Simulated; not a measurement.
# How the atoms sit in LaAlGe

LaAlGe (space group I4₁md, No. 109); a = 4.375 Å and c = 14.849 Å. The picture shows the structure after relaxing cell and atoms with PBE.

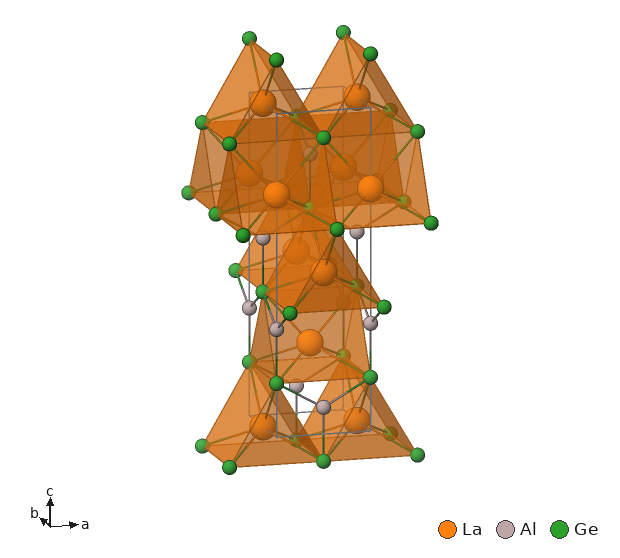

The La atoms sit inside the shaded polyhedra. Thin lines mark the conventional cell. Atoms beyond the cell are drawn where they complete the neighbours of those inside.

Each La has six Ge neighbours, 3.30–3.33 Å away, at the corners of a trigonal prism. Each Al has three Ge neighbours, 2.48–2.51 Å away, in a flat triangle. The LaGe₆ trigonal prisms share faces, edges and corners with one another. Each Ge is bound to three Al and six La. Taken together, the bonds run through the whole crystal in three dimensions.

With 4 formula units in a cell of 284.2 Å³ the density is 5.57 g/cm³.

Cost of the run (cell relaxation, PBE, LaAlGe, 6 atoms, k-mesh 10×10×10, cutoff 420 eV): 31 s of wall time on 8 threads of Arm Neoverse V2, shared host.
